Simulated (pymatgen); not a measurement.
# KSiH₃: X-ray and neutron lines compared

KSiH₃ (space group Pnma, No. 62); a = 8.800 Å, b = 5.416 Å and c = 6.823 Å. Both patterns were computed from this one structure by kinematic theory, for X-rays of 0.8266 Å and neutrons of 1.909 Å (nuclear scattering alone). The axis Q = 4π sin θ/λ doesn’t depend on the wavelength, so lines of the same planes stand at the same place.

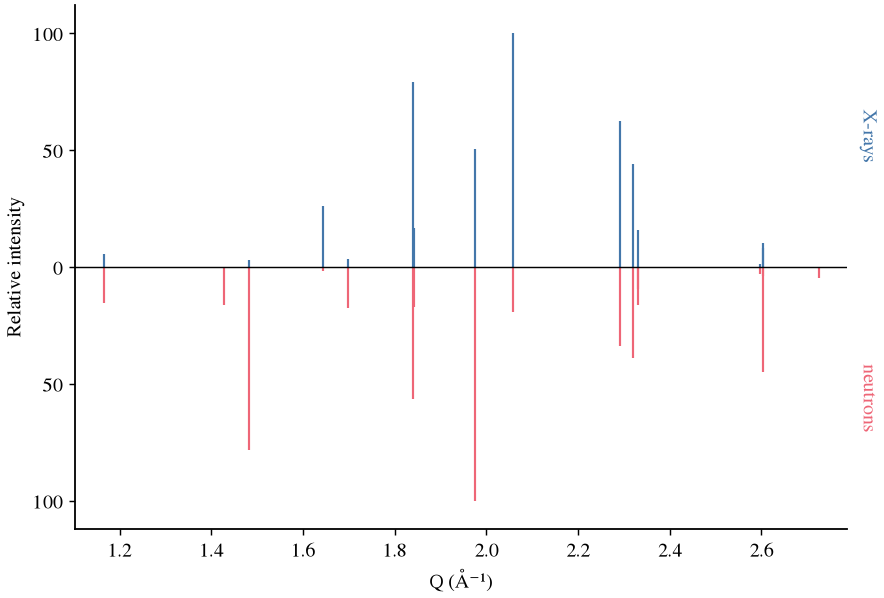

In the range that both cover, (211) (d = 3.054 Å) is the strongest line with X-rays and (102) (d = 3.181 Å) with neutrons. (011) goes from 3 % with X-rays to 78 % with neutrons. (211) goes from 100 % with X-rays to 19 % with neutrons. X-rays scatter from electrons, so K with 19 of them outweighs H with 1, and the atoms' scattering falls off towards high Q. Neutrons scatter from nuclei, without such a fall-off, and with scattering lengths that have nothing to do with the number of electrons: 3.7 fm for K, 4.1 fm for Si and −3.7 fm for H. The negative sign of H means a phase opposite to that of the other nuclei. The X-ray pattern was computed with B factors of 1.8 to 2.3 Å², the neutron pattern with the atoms at rest. Both patterns are scaled to their strongest line in the range shown; lines under about 0.5 % are missing.

Wall times of the underlying runs (pymatgen, KSiH3), all on 1 thread of Intel Xeon 6975P-C (Granite Rapids), shared host:

| run | wall time |
| --- | --- |
| X-ray powder pattern | 1.9 s |
| neutron powder pattern | 2.7 s |
